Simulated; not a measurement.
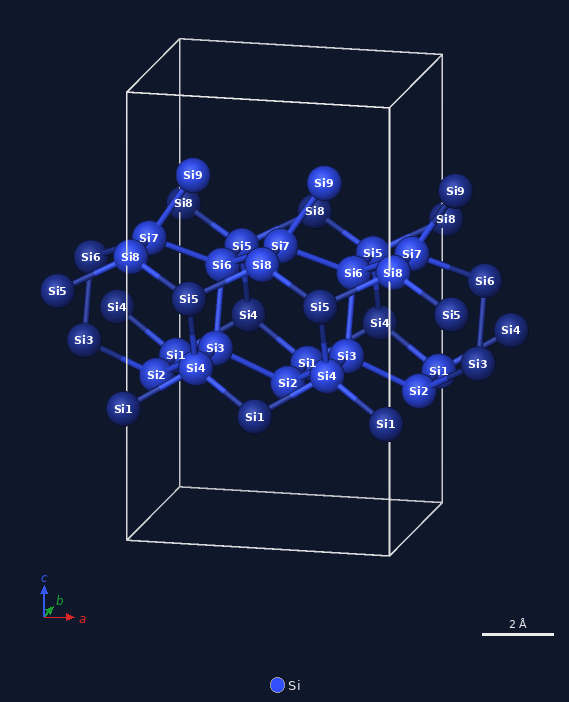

**Figure 1.** The structure as given in the input (ball-and-stick view of the 2 × 1 repeat of the cell, with the vacuum cut short, seen slightly off an axis; neighbours outside the cell are drawn fainter; atoms are numbered from 1 in the order of the input). An atom can appear more than once, as a periodic image. Near neighbours in the periodic cell (some may lie outside the picture): Si has 3 Si at 2.24 to 2.38 Å; Si has 4 Si at 2.24 to 2.38 Å; Si has 1 Si at 2.31 Å.

## Geometry relaxation of Si (part 1 of 2)

Si (slab, 9 atoms in the cell), computed with DFT PBE, scalar-relativistic, plane waves, PAW, PAW set soft_1, spin-polarised.

The structure derives from a Materials Project entry. The input holds or restrains some coordinates. Forces given for the steps count only the free coordinates. Figures and captions count atoms from 1; the log counts them from 0 in places.

The input:
```yaml
crystal:
  lattice:
    - [3.8510821775, 0.0, 0.0]
    - [0.0, 6.364681233, 0.0]
    - [0.0, 0.0, 19.752543473]
  atoms:
    - { symbol: Si, position: [0.0, 0.937067925, 0.2025055662] }
    - { symbol: Si, position: [0.0, 0.562932075, 0.2025055662] }
    - { symbol: Si, position: [0.5, 0.437067925, 0.2587875163] }
    - { symbol: Si, position: [0.5, 0.062932075, 0.2587875163] }
    - { symbol: Si, position: [0.5, 0.9333044678, 0.3720589473] }
    - { symbol: Si, position: [0.5, 0.5666955322, 0.3720589473] }
    - { symbol: Si, position: [0.0, 0.425990753, 0.4177964972] }
    - { symbol: Si, position: [0.0, 0.074009247, 0.4177964972] }
    - { symbol: Si, position: [0.3333333333, 0.425990753, 0.5150962818], spin: 2.0 }
basis:
  ecutwfc: 420
kpoints:
  mp_grid: { grid: [7, 4, 1] }
hamiltonian:
  xc: pbe
  pseudopotentials: { kind: paw, paw: { folder: soft_1 } }
scf:
  occupations: { method: gaussian, width: 0.05 }
output:
  forces: true
  eigenvalues: true
  populations: true
magnetization:
  spin_polarized: true
relax:
  adjacent_minimum: "off"
  f_tol: 0.025
  max_steps: 16
  constraints: [{ sites: [0, 1, 2, 3, 4, 5, 6, 7] }, { sites: [8], fix: xy }]
efield:
  axis: 3
  dipole_correction: true
  ramp_width: 0.04
```

Hardware: 2 threads of AMD EPYC 7571, 12 GiB of memory available, shared host.

Launch command:
```bash
dft run input.yaml --threads 2 --pin off --max-ram 6144MiB --backend cpu --events-out ev --progress --plain --runs-dir out
```

Output:
```
Engine: dft, x86_64-unknown-linux-gnu
Pseudopotentials: kind: paw
Pseudopotential: Si, paw, valence charge 4, recommended cutoff 420 eV (normal), [file]
Functional definition: PBE
  parameter kappa = 0.804
  parameter beta = 0.06672455060314922
  exchange = pbe_x(kappa = kappa, mu = beta*pi^2/3)
  correlation = pbe_c(beta = beta)
Crystal: 9 atoms, lattice volume = 484.153 Å³
Basis set: ecut = 420 eV, 9523 PW (Γ), exchange–correlation on 54×90×270 points (8 copies of the dense FFT grid, shifted against one another)
Bands: 28, of which v1, the nominal top of the filled ones, is band 18 counted from 1 (17 counted from 0)
Symmetry: 1 space group operations
k-points: 15 of 28 (time reversal used)
Non-local potential: Si, projectors of the file, l = 0: 2, l = 1: 2, l = 2: 1
PAW form: soft (Blöchl's): semilocal exchange-correlation on the pseudo side does not see the compensation charge
PAW one-centre angular grid: Si, 110 points (default); XC on 64 Gauss nodes
Initial density: superposition of atomic densities (neutral atoms: chi_scale 0, normalization atom)
Starting moments: Σ|m| = 2 μB on 1 of 9 sites
Initial wavefunctions: pseudopotential atomic-orbital guess
Functional: x = pbe(κ = 0.804, μ = 0.2195149727645171), c = pbe(β = 0.06672455060314922)
SCF iter   1: F=—  HF=-5717.459290 eV  |F-HF|=—  |Δ(HF+E_count)|=         —  Δρ=1.62e-2 (↑1.62e-2 ↓1.39e-2)  dr2=7.88e0  dr2_m=2.31e-1  M=0.497 μB ∫|m|=0.675 μB  β_m=0.30  ethr=3.10e-3  p=-0.000 e·Å  D=-1.74e-8 V/Å  ΔV_dip=0.00 eV  dr2_dipole=7.45e-1  V_vac-E_F(+/−)=6.06/6.06 eV  ⟨swp⟩=12.0  Hψ=6702  notcnv=0  defer=2
efield: sawtooth ramp at fractional position 0.8388 (placed from the atoms, in the widest stretch of the axis that holds none; the zero of the levels goes with the place), width 0.0400; the density the first Hamiltonian is built on has a dipole p = -0.000 e·Å; the dipole correction subtracts the counter field D = -1.74e-8 V/Å, which shifts the + side's vacuum level by +0.00 eV against the − side's; the planar-averaged density in the ramp window peaks in size at 5.3e-8 e/Å³
preconditioner: auto → Resta (q_TF=auto, 1.769 Å⁻¹)  ε∞=2.8  [insulator: Δε(μ)=0.050 eV  Ē_g=7.458 eV  σ=0.050 eV  W_gap=0.52  n_scr=38 (ndim 8)  ℏωp=10.1 eV  f_vac=0.492  D(μ)=3.46/eV (n_scr^D=12)  ε∞_Penn≈2.8  vacuum switching on, ρ_ref=4.0e-3 e/Å³]
spin=Collinear: Resta preconditioning applied to the charge; magnetization (m = ρ↑ − ρ↓) channel mixes plain (no charge-response kernel on spin).
SCF iter   2: F=—  HF=-5717.009684 eV  |F-HF|=—  |Δ(HF+E_count)|=   4.50e-1  Δρ=1.14e-2 (↑9.66e-3 ↓1.14e-2)  dr2=1.03e1  dr2_m=5.06e-2  M=0.881 μB ∫|m|=1.275 μB  β_m=0.30  ethr=3.10e-3  p=0.237 e·Å  D=8.85e-2 V/Å  ΔV_dip=-1.75 eV  dr2_dipole=5.04e0  V_vac-E_F(+/−)=4.53/6.27 eV  ⟨swp⟩=4.6  Hψ=1907  notcnv=0  defer=103  κ⁻¹=1.0e0(r=1)
preconditioner: auto → LDOS  [metal: Δε(μ)=0.019 eV  Ē_g=7.295 eV  σ=0.050 eV  W_gap=0.21  n_scr=38 (ndim 8)  ℏωp=10.1 eV  f_vac=0.492  D(μ)=4.25/eV (n_scr^D=16)]
spin=Collinear: LDOS preconditioning applied to the charge; magnetization (m = ρ↑ − ρ↓) channel mixes plain (no charge-response kernel on spin).
SCF iter   3: F=—  HF=-5716.667547 eV  |F-HF|=—  |Δ(HF+E_count)|=   3.42e-1  Δρ=9.17e-3 (↑9.17e-3 ↓8.52e-3)  dr2=2.02e0  dr2_m=7.08e-2  M=0.503 μB ∫|m|=0.717 μB  β_m=0.30  ethr=3.10e-3  p=0.068 e·Å  D=2.54e-2 V/Å  ΔV_dip=-0.50 eV  dr2_dipole=2.50e-3  V_vac-E_F(+/−)=5.27/5.77 eV  ⟨swp⟩=3.4  Hψ=1318  notcnv=0  defer=98  κ⁻¹=8.2e-3(r=2)
SCF iter   4: F=—  HF=-5716.344696 eV  |F-HF|=—  |Δ(HF+E_count)|=   3.23e-1  Δρ=3.40e-3 (↑2.93e-3 ↓3.40e-3)  dr2=2.22e-1  dr2_m=2.97e-2  M=0.558 μB ∫|m|=0.799 μB  β_m=0.30  ethr=3.10e-3  p=0.076 e·Å  D=2.85e-2 V/Å  ΔV_dip=-0.56 eV  dr2_dipole=7.73e-2  V_vac-E_F(+/−)=4.57/5.13 eV  ⟨swp⟩=4.2  Hψ=1873  notcnv=0  defer=98  κ⁻¹=2.9e-4(r=3)
SCF iter   5: F=—  HF=-5716.374310 eV  |F-HF|=—  |Δ(HF+E_count)|=   2.96e-2  Δρ=3.07e-3 (↑3.07e-3 ↓2.08e-3)  dr2=1.88e-1  dr2_m=2.50e-2  M=0.431 μB ∫|m|=0.639 μB  β_m=0.30  ethr=6.18e-4  p=0.030 e·Å  D=1.11e-2 V/Å  ΔV_dip=-0.22 eV  dr2_dipole=7.72e-2  V_vac-E_F(+/−)=4.74/4.96 eV  ⟨swp⟩=2.9  Hψ=1228  notcnv=0  defer=100  κ⁻¹=1.6e-4(r=4)
SCF iter   6: F=—  HF=-5716.388257 eV  |F-HF|=—  |Δ(HF+E_count)|=   1.39e-2  Δρ=1.89e-3 (↑1.89e-3 ↓1.68e-3)  dr2=1.08e-2  dr2_m=1.33e-2  M=0.442 μB ∫|m|=0.640 μB  β_m=0.30  ethr=5.22e-4  p=0.044 e·Å  D=1.65e-2 V/Å  ΔV_dip=-0.33 eV  dr2_dipole=2.70e-3  V_vac-E_F(+/−)=4.58/4.91 eV  ⟨swp⟩=1.6  Hψ=818  notcnv=0  defer=100  κ⁻¹=3.6e-5(r=5)
SCF iter   7: F=—  HF=-5716.402708 eV  |F-HF|=—  |Δ(HF+E_count)|=   1.45e-2  Δρ=1.49e-3 (↑1.49e-3 ↓1.33e-3)  dr2=4.37e-3  dr2_m=8.53e-3  M=0.413 μB ∫|m|=0.605 μB  β_m=0.30  ethr=3.01e-5  p=0.045 e·Å  D=1.67e-2 V/Å  ΔV_dip=-0.33 eV  dr2_dipole=9.65e-4  V_vac-E_F(+/−)=4.56/4.89 eV  ⟨swp⟩=2.3  Hψ=1358  notcnv=0  defer=100  κ⁻¹=1.5e-5(r=6)
SCF iter   8: F=—  HF=-5716.412454 eV  |F-HF|=—  |Δ(HF+E_count)|=   9.75e-3  Δρ=1.15e-3 (↑1.15e-3 ↓1.08e-3)  dr2=6.65e-4  dr2_m=5.48e-3  M=0.389 μB ∫|m|=0.577 μB  β_m=0.30  ethr=1.21e-5  p=0.044 e·Å  D=1.63e-2 V/Å  ΔV_dip=-0.32 eV  dr2_dipole=1.05e-4  V_vac-E_F(+/−)=4.53/4.85 eV  ⟨swp⟩=2.3  Hψ=1166  notcnv=0  defer=100  κ⁻¹=1.5e-6(r=7)
SCF iter   9: F=—  HF=-5716.418750 eV  |F-HF|=—  |Δ(HF+E_count)|=   6.30e-3  Δρ=9.36e-4 (↑9.36e-4 ↓8.85e-4)  dr2=2.14e-4  dr2_m=3.67e-3  M=0.365 μB ∫|m|=0.549 μB  β_m=0.97  ethr=1.85e-6  p=0.042 e·Å  D=1.58e-2 V/Å  ΔV_dip=-0.31 eV  dr2_dipole=4.28e-5  V_vac-E_F(+/−)=4.52/4.83 eV  ⟨swp⟩=2.1  Hψ=1232  notcnv=0  defer=100
Mixer restart at iter 9: flushing history
spin-set hold released at iteration 9 (site moments contracting): the magnetisation degrees of freedom join the quasi-Newton model from the next iteration; the mixer history was flushed
SCF iter  10: F=—  HF=-5716.430334 eV  |F-HF|=—  |Δ(HF+E_count)|=   1.16e-2  Δρ=5.42e-4 (↑5.42e-4 ↓3.94e-4)  dr2=1.20e-3  dr2_m=9.21e-4  M=0.288 μB ∫|m|=0.467 μB  β_m=0.46  ethr=5.93e-7  p=0.042 e·Å  D=1.58e-2 V/Å  ΔV_dip=-0.31 eV  dr2_dipole=2.33e-4  V_vac-E_F(+/−)=4.52/4.83 eV  ⟨swp⟩=3.0  Hψ=1791  notcnv=0  defer=100
density mixer auto → msr1: a metal under ldos (density of states about μ 0.84 of a free-electron gas's, 38 screened modes)
SCF iter  11: F=—  HF=-5716.431561 eV  |F-HF|=—  |Δ(HF+E_count)|=   1.23e-3  Δρ=4.49e-4 (↑4.49e-4 ↓3.31e-4)  dr2=6.82e-4  dr2_m=6.47e-4  M=0.272 μB ∫|m|=0.446 μB  β_m=0.73  ethr=5.93e-7  p=0.043 e·Å  D=1.59e-2 V/Å  ΔV_dip=-0.31 eV  dr2_dipole=1.17e-4  V_vac-E_F(+/−)=4.52/4.84 eV  ⟨swp⟩=2.1  Hψ=1372  notcnv=0  defer=99
SCF iter  12: F=—  HF=-5716.435453 eV  |F-HF|=—  |Δ(HF+E_count)|=   3.89e-3  Δρ=1.99e-4 (↑1.99e-4 ↓1.55e-4)  dr2=7.56e-5  dr2_m=1.35e-4  M=0.202 μB ∫|m|=0.359 μB  β_m=0.86  ethr=5.93e-7  p=0.043 e·Å  D=1.62e-2 V/Å  ΔV_dip=-0.32 eV  dr2_dipole=7.44e-6  V_vac-E_F(+/−)=4.52/4.84 eV  ⟨swp⟩=3.1  Hψ=1748  notcnv=0  defer=102
SCF iter  13: F=—  HF=-5716.436681 eV  |F-HF|=—  |Δ(HF+E_count)|=   1.23e-3  Δρ=1.29e-4 (↑1.29e-4 ↓1.29e-4)  dr2=5.15e-5  dr2_m=7.13e-5  M=0.171 μB ∫|m|=0.308 μB  β_m=0.93  ethr=2.10e-7  p=0.044 e·Å  D=1.63e-2 V/Å  ΔV_dip=-0.32 eV  dr2_dipole=8.64e-6  V_vac-E_F(+/−)=4.52/4.84 eV  ⟨swp⟩=3.1  Hψ=1831  notcnv=0  defer=102
SCF iter  14: F=—  HF=-5716.437281 eV  |F-HF|=—  |Δ(HF+E_count)|=   6.00e-4  Δρ=1.03e-4 (↑1.03e-4 ↓9.89e-5)  dr2=2.57e-5  dr2_m=4.39e-5  M=0.152 μB ∫|m|=0.273 μB  β_m=0.97  ethr=1.43e-7  p=0.044 e·Å  D=1.64e-2 V/Å  ΔV_dip=-0.32 eV  dr2_dipole=1.52e-6  V_vac-E_F(+/−)=4.52/4.84 eV  ⟨swp⟩=3.0  Hψ=1710  notcnv=0  defer=102
SCF iter  15: F=—  HF=-5716.437999 eV  |F-HF|=—  |Δ(HF+E_count)|=   7.19e-4  Δρ=5.65e-5 (↑4.60e-5 ↓5.65e-5)  dr2=2.43e-5  dr2_m=9.86e-6  M=0.118 μB ∫|m|=0.206 μB  β_m=0.98  ethr=4.34e-8  p=0.044 e·Å  D=1.65e-2 V/Å  ΔV_dip=-0.33 eV  dr2_dipole=1.14e-7  V_vac-E_F(+/−)=4.52/4.85 eV  ⟨swp⟩=20.3  Hψ=7494  notcnv=0
SCF iter  16: F=—  HF=-5716.438140 eV  |F-HF|=—  |Δ(HF+E_count)|=   1.41e-4  Δρ=3.14e-5 (↑2.23e-5 ↓3.14e-5)  dr2=9.75e-6  dr2_m=2.35e-6  M=0.102 μB ∫|m|=0.173 μB  β_m=0.98  ethr=4.34e-8  p=0.044 e·Å  D=1.66e-2 V/Å  ΔV_dip=-0.33 eV  dr2_dipole=1.76e-7  V_vac-E_F(+/−)=4.52/4.85 eV  ⟨swp⟩=8.0  Hψ=5381  notcnv=0
SCF iter  17: F=—  HF=-5716.438161 eV  |F-HF|=—  |Δ(HF+E_count)|=   2.10e-5  Δρ=1.75e-5 (↑1.75e-5 ↓1.53e-5)  dr2=2.02e-6  dr2_m=9.89e-7  M=0.096 μB ∫|m|=0.161 μB  β_m=0.99  ethr=2.71e-8  p=0.044 e·Å  D=1.66e-2 V/Å  ΔV_dip=-0.33 eV  dr2_dipole=7.37e-8  V_vac-E_F(+/−)=4.52/4.85 eV  ⟨swp⟩=8.7  Hψ=4424  notcnv=0
SCF iter  18: F=—  HF=-5716.438167 eV  |F-HF|=—  |Δ(HF+E_count)|=   5.59e-6  Δρ=1.41e-5 (↑1.24e-5 ↓1.41e-5)  dr2=2.46e-7  dr2_m=7.63e-7  M=0.093 μB ∫|m|=0.156 μB  β_m=0.99  ethr=5.61e-9  p=0.044 e·Å  D=1.66e-2 V/Å  ΔV_dip=-0.33 eV  dr2_dipole=1.26e-8  V_vac-E_F(+/−)=4.52/4.85 eV  ⟨swp⟩=6.6  Hψ=3647  notcnv=0
SCF iter  19: F=—  HF=-5716.438172 eV  |F-HF|=—  |Δ(HF+E_count)|=   5.60e-6  Δρ=1.24e-5 (↑1.06e-5 ↓1.24e-5)  dr2=2.89e-7  dr2_m=5.71e-7  M=0.090 μB ∫|m|=0.151 μB  β_m=1.00  ethr=6.83e-10  p=0.044 e·Å  D=1.66e-2 V/Å  ΔV_dip=-0.33 eV  dr2_dipole=2.00e-8  V_vac-E_F(+/−)=4.52/4.85 eV  ⟨swp⟩=6.4  Hψ=3654  notcnv=0
SCF iter  20: F=—  HF=-5716.438180 eV  |F-HF|=—  |Δ(HF+E_count)|=   7.90e-6  Δρ=9.20e-6 (↑9.20e-6 ↓9.15e-6)  dr2=4.01e-7  dr2_m=3.44e-7  M=0.086 μB ∫|m|=0.142 μB  β_m=1.00  ethr=6.83e-10  p=0.044 e·Å  D=1.66e-2 V/Å  ΔV_dip=-0.33 eV  dr2_dipole=9.67e-8  V_vac-E_F(+/−)=4.52/4.85 eV  ⟨swp⟩=7.7  Hψ=3869  notcnv=0
SCF iter  21: F=—  HF=-5716.438188 eV  |F-HF|=—  |Δ(HF+E_count)|=   7.97e-6  Δρ=5.72e-6 (↑5.63e-6 ↓5.72e-6)  dr2=2.87e-7  dr2_m=1.19e-7  M=0.079 μB ∫|m|=0.128 μB  β_m=0.99  ethr=6.83e-10  p=0.045 e·Å  D=1.66e-2 V/Å  ΔV_dip=-0.33 eV  dr2_dipole=6.13e-8  V_vac-E_F(+/−)=4.52/4.85 eV  ⟨swp⟩=8.3  Hψ=4165  notcnv=0
SCF iter  22: F=—  HF=-5716.438191 eV  |F-HF|=—  |Δ(HF+E_count)|=   3.05e-6  Δρ=2.93e-6 (↑2.93e-6 ↓2.48e-6)  dr2=4.39e-8  dr2_m=3.00e-8  M=0.074 μB ∫|m|=0.119 μB  β_m=1.00  ethr=6.83e-10  p=0.045 e·Å  D=1.66e-2 V/Å  ΔV_dip=-0.33 eV  dr2_dipole=2.05e-9  V_vac-E_F(+/−)=4.52/4.85 eV  ⟨swp⟩=8.1  Hψ=3931  notcnv=0
SCF iter  23: F=—  HF=-5716.438192 eV  |F-HF|=—  |Δ(HF+E_count)|=   6.25e-7  Δρ=1.62e-6 (↑1.62e-6 ↓1.62e-6)  dr2=2.17e-8  dr2_m=1.06e-8  M=0.072 μB ∫|m|=0.115 μB  β_m=1.00  ethr=1.22e-10  p=0.045 e·Å  D=1.66e-2 V/Å  ΔV_dip=-0.33 eV  dr2_dipole=3.75e-9  V_vac-E_F(+/−)=4.52/4.85 eV  ⟨swp⟩=6.2  Hψ=3423  notcnv=0
SCF iter  24: F=-5716.438192 eV  HF=-5716.438192 eV  |F-HF|=6.99e-9  |Δ(HF+E_count)|=   2.41e-7  Δρ=9.59e-7 (↑8.35e-7 ↓9.59e-7)  dr2=1.55e-8  dr2_m=2.94e-9  M=0.071 μB ∫|m|=0.111 μB  ethr=6.02e-11  p=0.045 e·Å  D=1.66e-2 V/Å  ΔV_dip=-0.33 eV  dr2_dipole=3.00e-9  V_vac-E_F(+/−)=4.52/4.85 eV  ⟨swp⟩=5.9  Hψ=3161  notcnv=0
SCF 1 converged in 24 iterations: F = -5716.438192 eV  dr2 = 1.55e-8
  greatest PAW one-centre occupation: 0.738 electrons in one spin orbital (limit 2), on the Si atom at site 8 (counted from 0), in its partial waves of l = 0
relax step   1: F+E_penalty+E_count = -5716.43819199 eV  Δ(F+E_penalty+E_count) = +0.000e0 eV  max|allowed force component| = 3.622e-2 eV/Å  Δτ_max = 0.0000 Å  (24 SCF iters, dr2 threshold 1.56e-5 eV, accepted)
Initial density: handed on by an earlier stage of this run
Starting moments: Σ|m| = 2 μB on 1 of 9 sites; this step starts from the density that it was given
Initial wavefunctions: those handed on with the density
iter 1 solved again at ethr=3.03e-7 eV; its pass at ethr=3.10e-3 eV (dr2=1.09e-4 eV) is discarded
```
